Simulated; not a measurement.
# N: scans of the energy surface

This session takes N and sets out to break the symmetry and see whether a relaxation comes back.

Program: an electronic-structure code. Level of theory: DFT PBE+D3(BJ), scalar-relativistic, plane waves, PAW. These are calculated values, not measurements.

1 further run of the same task is left out (set aside as unsound or not needed).

## Step 1: The structure to begin with

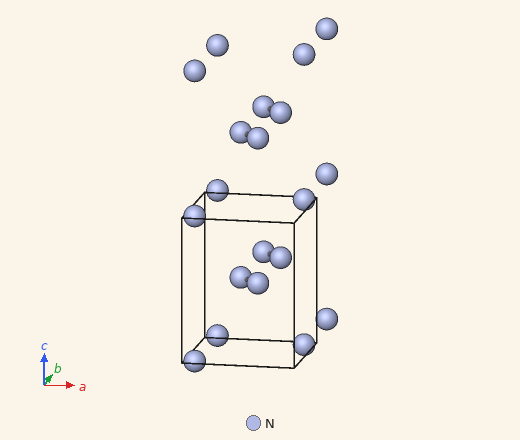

Start, viewed slightly off an axis; nitrogen light blue. 1×2×2 cells are drawn. Atoms on the faces are drawn again on the opposite ones.

As a file:

```
N
1.0
     4.09432    0.00000    0.00000
     0.00000    4.09432    0.00000
     0.00000    0.00000    5.32496
N
4
Cartesian
  3.7048 3.7048 0.0000
  2.4366 1.6577 2.6625
  0.3895 0.3895 0.0000
  1.6577 2.4366 2.6625
```

It goes back to an entry of the Materials Project, which need not be the stable form.

It is the result of an earlier relaxation at this level (volume 22.32 Å³/atom; gap on the mesh: 6.98 eV).

## Step 2: The undisturbed cell

File input.yaml:

```yaml
crystal:
  lattice:
    - [4.0943184148, 0.0, 0.0]
    - [0.0, 4.0943184148, 0.0]
    - [0.0, 0.0, 5.3249599977]
  atoms:
    - { symbol: "N", position: [0.9048714496, 0.9048714496, 0.0] }
    - { symbol: "N", position: [0.5951285504, 0.4048714496, 0.5] }
    - { symbol: "N", position: [0.0951285504, 0.0951285504, 0.0] }
    - { symbol: "N", position: [0.4048714496, 0.5951285504, 0.5] }
basis:
  ecutwfc: 420
kpoints:
  mp_grid: { grid: [6, 6, 4] }
hamiltonian:
  xc: pbe
  dispersion: d3bj
scf:
  occupations: { method: gaussian, width: 0.05 }
output:
  forces: true
  stress: true
  eigenvalues: true
  write_density: true
  write_potential: true
  elf: true
  volumetric_format: npy
```

The run is started by

```
dft run input.yaml --threads 1 --pin off --max-ram 2560MiB --backend cpu --events-out ev --progress --plain --runs-dir out
```

Output (excerpt; [...] marks lines left out):

```text
Warning: RAYON_NUM_THREADS=1 ignored (pool sized by the plan → 1); use --threads N
[...]
Pseudopotentials: kind: paw
Pseudopotential: N, paw, valence charge 5, recommended cutoff 420 eV (normal), N.paw
Functional definition: PBE
[...]
Crystal: 4 atoms, lattice volume = 89.265 Å³
Basis set: ecut = 420 eV, 1753 PW (Γ), exchange–correlation on 60×60×72 points (8 copies of the dense FFT grid, shifted against one another)
Bands: 14, of which v1, the nominal top of the filled ones, is band 10 counted from 1 (9 counted from 0)
Symmetry: 16 space group operations
Space group: P42/mnm (ITA 136), of the structure as read, at distance tolerance 4.5e-5 Å
k-points: 30 of 144
[...]
SCF iter   1: F=—  HF=-1536.275958 eV  |F-HF|=—  |Δ(HF+E_count)|=         —  Δρ=4.01e-3  dr2=1.46e-2  ethr=1.77e-3  ⟨swp⟩=4.9  Hψ=2274  notcnv=0
[...]
SCF iter   6: F=-1536.290989 eV  HF=-1536.290989 eV  |F-HF|=1.54e-10  |Δ(HF+E_count)|=   1.43e-8  Δρ=5.92e-7  dr2=2.52e-10  ethr=5.78e-11  ⟨swp⟩=5.3  Hψ=2392  notcnv=0
[...]
SCF converged after 6 iterations
Free energy (F): -1536.290989 eV
[...]
E sigma→0 (E₀):  -1536.290989 eV
Fermi energy:    -2.017842 eV
[...]
--- Forces (eV/Å), atoms counted from 1 ---
  atom   1  N     -0.00103114    -0.00103114     0.00000000
  atom   2  N      0.00103114    -0.00103114     0.00000000
  atom   3  N      0.00103114     0.00103114     0.00000000
  atom   4  N     -0.00103114     0.00103114     0.00000000
[...]
--- Stress (GPa, compression-positive) ---
        0.002545       0.000000       0.000000
        0.000000       0.002545       0.000000
        0.000000       0.000000       0.007861
  P = ⅓ Tr σ = 0.0043 GPa (0.043 kbar)
--- Band table (eV; the first three rows and the last of 30) ---
  k-point 0: bands = ["-23.7153", "-23.6509", "-8.8705", "-8.8705", "-7.4632", "-6.9011", "-6.9011", "-6.8024", "-6.4884", "-5.6937", "1.4721", "2.3633", "2.7165", "2.7165"]
[...]
```

It took 1.2 s on 1 thread of Intel Xeon 6975P-C (Granite Rapids), shared host; peak memory 0.37 GiB.

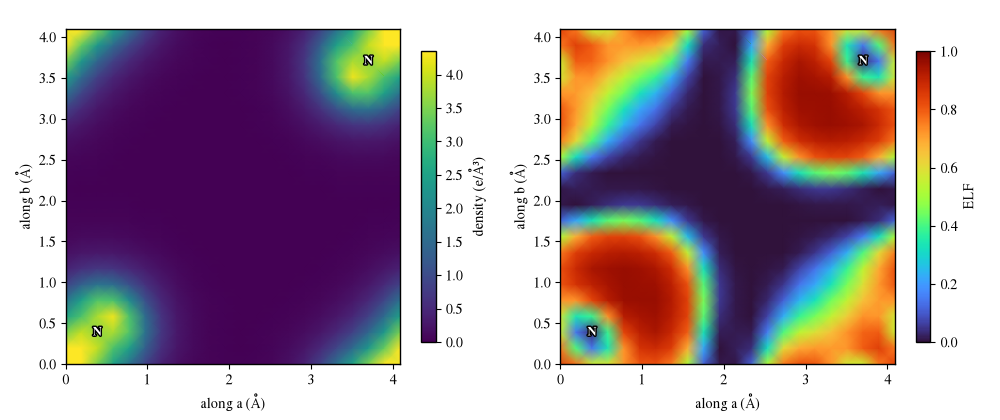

Density (left) and ELF (right) in a lattice plane of the grid's cell (edges 4.09 and 4.09 Å, at 0.000 of the third edge), which holds N. Only atoms in the plane are labelled; the density scale stops at 4.35 e/Å³. Both are smooth fields of the valence electrons: close to the nuclei they are not physical.

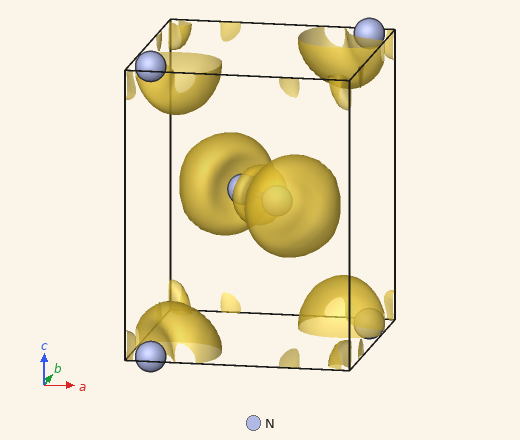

Surface of ELF = 0.79, drawn in one cell.

Maxima of ELF outside the ion cores: 0.96 beside N, off the lines to its neighbours, 0.7 Å from N; 0.85 between the atoms, 0.6 Å from N.

Reference values: F = -1536.2910 eV; pressure 0.00 GPa; largest force 0.001 eV/Å; gap on the mesh 6.98 eV.

## Step 3: Changed: occupations.method cold, occupations.width 0.15

input.yaml: that of step 2 with these lines changed.

```diff
@@ -18,10 +18,6 @@
 scf:
-  occupations: { method: gaussian, width: 0.05 }
+  occupations: { method: cold, width: 0.15 }
 output:
   forces: true
+  eigenvalues: true
   stress: true
-  eigenvalues: true
-  write_density: true
-  write_potential: true
-  elf: true
-  volumetric_format: npy
```

The run is started by

```
dft run input.yaml --threads 1 --pin off --max-ram 2560MiB --backend cpu --events-out ev --progress --plain --runs-dir out
```

Output (excerpt; [...] marks lines left out):

```text
Warning: RAYON_NUM_THREADS=1 ignored (pool sized by the plan → 1); use --threads N
[...]
[... 3 set-up lines as earlier in the session ...]
[...]
Crystal: 4 atoms, lattice volume = 89.265 Å³
Basis set: ecut = 420 eV, 1753 PW (Γ), exchange–correlation on 60×60×72 points (8 copies of the dense FFT grid, shifted against one another)
Bands: 14, of which v1, the nominal top of the filled ones, is band 10 counted from 1 (9 counted from 0)
[... 2 set-up lines as earlier in the session ...]
k-points: 30 of 144
[...]
SCF iter   1: F=—  HF=-1536.275958 eV  |F-HF|=—  |Δ(HF+E_count)|=         —  Δρ=4.01e-3  dr2=1.46e-2  ethr=1.77e-3  ⟨swp⟩=4.5  Hψ=2219  notcnv=0
[...]
Free energy (F): -1536.290989 eV
[...]
E sigma→0 (E₀):  -1536.290989 eV
Fermi energy:    -1.910863 eV
Step filling:    the computed levels leave a gap of 6.9802 eV = 46.5 smearing widths at the electron count; against every level under it full and every level over it empty, smearing changes F+E_penalty+E_count by -2.29e-240 meV and its σ→0 estimate by -4.31e-236 meV
[...]
--- Forces (eV/Å), atoms counted from 1 ---
  atom   1  N     -0.00103731    -0.00103731     0.00000000
  atom   2  N      0.00103731    -0.00103731     0.00000000
  atom   3  N      0.00103731     0.00103731     0.00000000
  atom   4  N     -0.00103731     0.00103731     0.00000000
[...]
--- Stress (GPa, compression-positive) ---
        0.002553       0.000000       0.000000
        0.000000       0.002553       0.000000
        0.000000       0.000000       0.007855
  P = ⅓ Tr σ = 0.0043 GPa (0.043 kbar)
--- Band table (eV; the first three rows and the last of 30) ---
  k-point 0: bands = ["-23.7153", "-23.6509", "-8.8705", "-8.8705", "-7.4632", "-6.9011", "-6.9011", "-6.8024", "-6.4884", "-5.6937", "1.4721", "2.3633", "2.7165", "2.7165"]
[...]
```

Wall time 0.95 s (1 thread of Intel Xeon 6975P-C (Granite Rapids), shared host); peak memory 0.36 GiB.

```tsv
run	ending	energy change	pressure (GPa)	gap (eV)	force (eV/Å)	cycles	time
step 2	converged	0	0.0	6.98	0.00	6	1.2 s
variant	converged	0.0 meV/atom (σ→0)	0.0	6.98	0.00	6	0.95 s
```

The changed input (smearing) leaves the energy the same to the digits printed.

## Step 4: The disturbance

All atoms moved at random, sigma 0.4 Å a component, cell strained at random, sigma 0.01. Displacements in the unstrained cell, with the mean shift removed:

```tsv
atom	ux (Å)	uy (Å)	uz (Å)
N1	0.112	0.237	-0.185
N2	-0.107	-0.409	0.069
N3	0.413	-0.301	-0.219
N4	-0.418	0.472	0.335
```

Strain (xx, yy, zz, yz, xz, xy; engineering shear): (-0.0104, -0.0211, -0.0069, 0.0326, 0.0022, 0.0027).

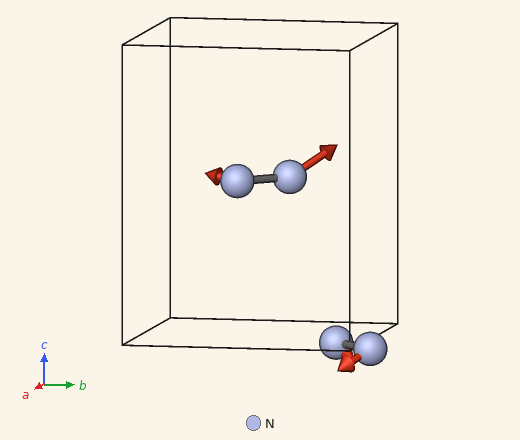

The displacements as arrows, enlarged. Each atom of the cell is drawn once.

## Step 5: Single point of the disturbed structure

File input.yaml:

```yaml
crystal:
  lattice:
    - [4.0515475033, 0.005533816, 0.0044953375]
    - [0.005533816, 4.0080598922, 0.0667118937]
    - [0.0058465146, 0.0867636879, 5.2880616079]
  atoms:
    - { symbol: "N", position: [0.9321780137, 0.9628171015, -0.0347739314] }
    - { symbol: "N", position: [0.5689403, 0.3050572846, 0.5130308063] }
    - { symbol: "N", position: [0.1960911721, 0.0216083919, -0.0410952934] }
    - { symbol: "N", position: [0.3027905142, 0.7105172219, 0.5628384184] }
basis:
  ecutwfc: 420
kpoints:
  mp_grid: { grid: [6, 6, 4] }
hamiltonian:
  xc: pbe
  dispersion: d3bj
scf:
  occupations: { method: gaussian, width: 0.05 }
output:
  forces: true
  stress: true
  eigenvalues: true
```

The run is started by

```
dft run input.yaml --threads 1 --pin off --max-ram 2560MiB --backend cpu --events-out ev --progress --plain --runs-dir out
```

Output (excerpt; [...] marks lines left out):

```text
Warning: RAYON_NUM_THREADS=1 ignored (pool sized by the plan → 1); use --threads N
[...]
[... 3 set-up lines as earlier in the session ...]
[...]
Crystal: 4 atoms, lattice volume = 85.848 Å³
Basis set: ecut = 420 eV, 1669 PW (Γ), exchange–correlation on 60×54×72 points (8 copies of the dense FFT grid, shifted against one another)
Bands: 14, of which v1, the nominal top of the filled ones, is band 10 counted from 1 (9 counted from 0)
Symmetry: 1 space group operations
Space group: P1 (ITA 1), of the structure as read, at distance tolerance 4.4e-5 Å
k-points: 76 of 144 (time reversal used)
[...]
SCF iter   1: F=—  HF=-1525.798048 eV  |F-HF|=—  |Δ(HF+E_count)|=         —  Δρ=8.01e-3  dr2=2.33e-2  ethr=1.77e-3  ⟨swp⟩=4.1  Hψ=5292  notcnv=0
[...]
SCF iter   9: F=-1525.802695 eV  HF=-1525.802695 eV  |F-HF|=1.13e-9  |Δ(HF+E_count)|=   1.30e-8  Δρ=1.82e-6  dr2=2.98e-9  ethr=5.00e-10  ⟨swp⟩=4.7  Hψ=3865  notcnv=0
[...]
SCF converged after 9 iterations
Free energy (F): -1525.802695 eV
[...]
E sigma→0 (E₀):  -1525.802106 eV
Entropy (-TS):   -0.001179 eV (-0.295 meV/atom)
Fermi energy:    -2.462396 eV
[...]
--- Forces (eV/Å), atoms counted from 1 ---
  atom   1  N     -1.05933664    -0.23441551     0.21495305
  atom   2  N     -4.20831946     6.26051473     1.10448277
  atom   3  N      0.88433432     0.33655592     0.25447972
  atom   4  N      4.38330811    -6.36265156    -1.57395403
[...]
--- Stress (GPa, compression-positive) ---
       -5.817491      12.358618       1.586104
       12.358618     -22.846289      -3.095830
        1.586104      -3.095830       1.055371
  P = ⅓ Tr σ = -9.2028 GPa (-92.028 kbar)
--- Band table (eV; the first three rows and the last of 76) ---
  k-point 0: bands = ["-23.4898", "-15.7365", "-12.6196", "-8.3473", "-7.0858", "-6.7427", "-6.0432", "-4.5015", "-3.2440", "-2.4889", "-2.4306", "-1.5555", "0.8621", "3.1362"]
[...]
```

It took 3.8 s on 1 thread of Intel Xeon 6975P-C (Granite Rapids), shared host; peak memory 0.42 GiB.

## Step 6: Relaxation of the disturbed structure

input.yaml: that of step 5 with these lines changed.

```diff
@@ -23 +23,5 @@
   eigenvalues: true
+relax:
+  adjacent_minimum: "off"
+  f_tol: 0.01
+  max_steps: 80
```

The run is started by

```
dft run input.yaml --threads 1 --pin off --max-ram 2560MiB --backend cpu --events-out ev --progress --plain --runs-dir out
```

Output (excerpt; [...] marks lines left out):

```text
Warning: output.stress: scf.convergence.dr2_threshold = 1e-7 eV (the SCF's general default) is looser than the 4e-10 eV advised for a printed stress (1e-10 eV for each atom of the cell: 4). What an SCF threshold leaves in a stress goes as its square root, and in the free energy as the [...]
Warning: RAYON_NUM_THREADS=1 ignored (pool sized by the plan → 1); use --threads N
[...]
[... 3 set-up lines as earlier in the session ...]
[...]
Crystal: 4 atoms, lattice volume = 85.848 Å³
Basis set: ecut = 420 eV, 1669 PW (Γ), exchange–correlation on 60×54×72 points (8 copies of the dense FFT grid, shifted against one another)
Bands: 14, of which v1, the nominal top of the filled ones, is band 10 counted from 1 (9 counted from 0)
[... 2 set-up lines as earlier in the session ...]
k-points: 76 of 144 (time reversal used)
[...]
  atom   1  N     -0.00056434     0.00004287    -0.00012640
  atom   2  N      0.00008761     0.00025794     0.00008169
  atom   3  N      0.00017003    -0.00016929     0.00003820
  atom   4  N      0.00026462    -0.00013816     0.00000554
[...]
--- Stress (GPa, compression-positive) ---
        0.113317      -0.003675      -0.002181
       -0.003643       0.125809      -0.002044
       -0.002184      -0.002056       0.128654
  P = ⅓ Tr σ = 0.1226 GPa (1.226 kbar)
--- Band table (eV; the first three rows and the last of 76) ---
  k-point 0: bands = ["-23.5407", "-23.4668", "-8.6766", "-8.6611", "-7.3155", "-6.6968", "-6.6929", "-6.5912", "-6.3651", "-5.5107", "1.6093", "2.5059", "2.8427", "2.9799"]
[...]
--- Relaxed structure (15 steps of the walk, 13 accepted, 0 SCFs on fresh bases) ---
  F+E_penalty+E_count = -1536.28964154 eV   max|allowed force component| = 5.538e-4 eV/Å
  atoms:
    - { symbol: N, position: [0.9034652310084538, 0.905194378468426, -0.009540325888042215] }
    - { symbol: N, position: [0.5969498895354154, 0.4046810848704358, 0.49125020054903934] }
    - { symbol: N, position: [0.09713402349181581, 0.09498008339919645, 0.009576942070513843] }
    - { symbol: N, position: [0.40245085596431535, 0.5951444531619424, 0.508713183168489] }
```

It took 62 s on 1 thread of Intel Xeon 6975P-C (Granite Rapids), shared host; peak memory 0.44 GiB.

Relaxation path:

| step | E - E(step 1) (eV/cell) | largest force component (eV/Å) |
| --- | --- | --- |
| 1 | 0.0000 | 6.3625 |
| 2 | -4.2002 | 11.6751 |
| 3 | -9.7761 | 8.3316 |
| 4 | 1.5003 | 99.6882 |
| 5 | -10.1492 | 5.9075 |
| 6 | -10.4033 | 1.9953 |
| 7 | -10.4601 | 0.6692 |
| 8 | -10.4824 | 0.1759 |
| 9 | -10.4806 | 0.7588 |
| 10 | -10.4856 | 0.0950 |
| 11 | -10.4869 | 0.0032 |
| 12 | -10.4869 | 0.0033 |
| 13 | -10.4869 | 0.0344 |
| 14 | -10.4869 | 0.0004 |
| 15 | -10.4869 | 0.0006 |

Step 1 is the start. Steps 4, 9 were tried and not accepted.

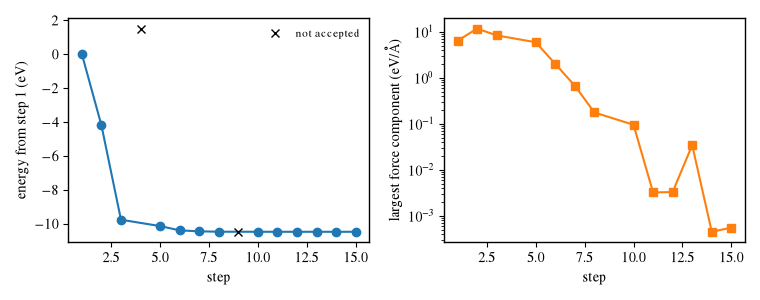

Energy and largest force along the relaxation.

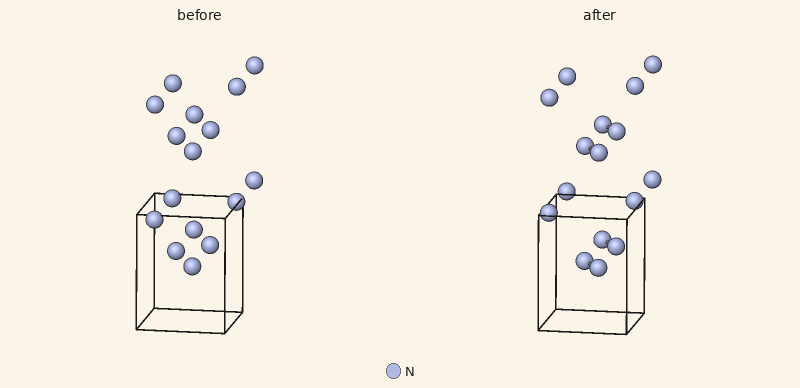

Before and after, at one scale.

## Step 7: The disturbance

All atoms moved at random, sigma 0.1 Å a component, cell strained at random, sigma 0.01. Displacements in the unstrained cell, with the mean shift removed:

```tsv
atom	ux (Å)	uy (Å)	uz (Å)
N1	0.124	0.034	-0.053
N2	-0.085	-0.078	0.183
N3	0.077	0.064	-0.079
N4	-0.117	-0.020	-0.051
```

Strain (xx, yy, zz, yz, xz, xy; engineering shear): (0.0063, -0.0122, 0.0048, 0.0256, 0.0115, -0.0078).

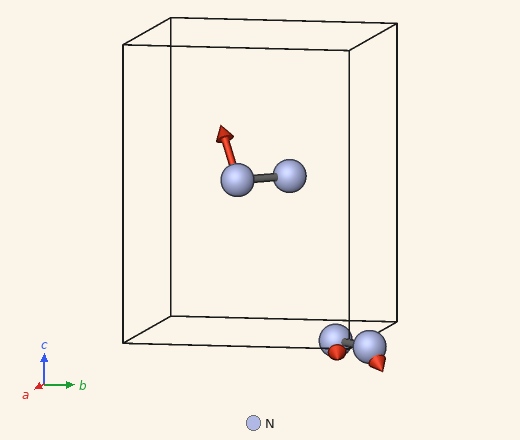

The displacements as arrows, enlarged. Each atom of the cell is drawn once.

## Step 8: The disturbed cell, one point

File input.yaml:

```yaml
crystal:
  lattice:
    - [4.1202741175, -0.0160351314, 0.0236438879]
    - [-0.0160351314, 4.0445110309, 0.0524002514]
    - [0.0307506023, 0.0681503523, 5.3504752734]
  atoms:
    - { symbol: "N", position: [0.9352496184, 0.9132880875, -0.0099685778] }
    - { symbol: "N", position: [0.5744394664, 0.3857024864, 0.5344419273] }
    - { symbol: "N", position: [0.1139727463, 0.1108338712, -0.0148145193] }
    - { symbol: "N", position: [0.3763381689, 0.5901755549, 0.4903411697] }
basis:
  ecutwfc: 420
kpoints:
  mp_grid: { grid: [6, 6, 4] }
hamiltonian:
  xc: pbe
  dispersion: d3bj
scf:
  occupations: { method: gaussian, width: 0.05 }
output:
  forces: true
  stress: true
  eigenvalues: true
```

The run is started by

```
dft run input.yaml --threads 1 --pin off --max-ram 2560MiB --backend cpu --events-out ev --progress --plain --runs-dir out
```

Output (excerpt; [...] marks lines left out):

```text
Warning: RAYON_NUM_THREADS=1 ignored (pool sized by the plan → 1); use --threads N
[...]
[... 3 set-up lines as earlier in the session ...]
[...]
Crystal: 4 atoms, lattice volume = 89.144 Å³
Basis set: ecut = 420 eV, 1745 PW (Γ), exchange–correlation on 60×60×72 points (8 copies of the dense FFT grid, shifted against one another)
Bands: 14, of which v1, the nominal top of the filled ones, is band 10 counted from 1 (9 counted from 0)
[... 1 set-up line as earlier in the session ...]
Space group: P1 (ITA 1), of the structure as read, at distance tolerance 4.5e-5 Å
k-points: 76 of 144 (time reversal used)
[...]
SCF iter   1: F=—  HF=-1535.812667 eV  |F-HF|=—  |Δ(HF+E_count)|=         —  Δρ=3.90e-3  dr2=1.35e-2  ethr=1.77e-3  ⟨swp⟩=4.8  Hψ=5768  notcnv=0
[...]
SCF iter   7: F=-1535.822873 eV  HF=-1535.822872 eV  |F-HF|=6.92e-8  |Δ(HF+E_count)|=   2.69e-6  Δρ=1.36e-5  dr2=9.09e-8  ethr=5.00e-10  ⟨swp⟩=3.2  Hψ=4637  notcnv=0
[...]
SCF converged after 7 iterations
Free energy (F): -1535.822873 eV
[...]
E sigma→0 (E₀):  -1535.822873 eV
Fermi energy:    -2.255371 eV
[...]
--- Forces (eV/Å), atoms counted from 1 ---
  atom   1  N     -2.03310822    -2.18297162     0.04247908
  atom   2  N     -6.19967076     6.28368230    -1.78571680
  atom   3  N      2.00408404     2.15771238     0.01905908
  atom   4  N      6.22886327    -6.25827357     1.72419424
[...]
--- Stress (GPa, compression-positive) ---
       -6.475866      12.141911      -2.629777
       12.141911      -6.064778       2.398153
       -2.629779       2.398154      -0.537011
  P = ⅓ Tr σ = -4.3592 GPa (-43.592 kbar)
--- Band table (eV; the first three rows and the last of 76) ---
  k-point 0: bands = ["-23.9277", "-22.4076", "-9.4540", "-8.6755", "-7.3802", "-7.0209", "-6.4429", "-6.3236", "-6.1936", "-5.6098", "0.9132", "1.7124", "2.3340", "3.0137"]
[...]
```

It took 3.8 s on 1 thread of Intel Xeon 6975P-C (Granite Rapids), shared host; peak memory 0.42 GiB.

(Part 1 of 2 ends here.)
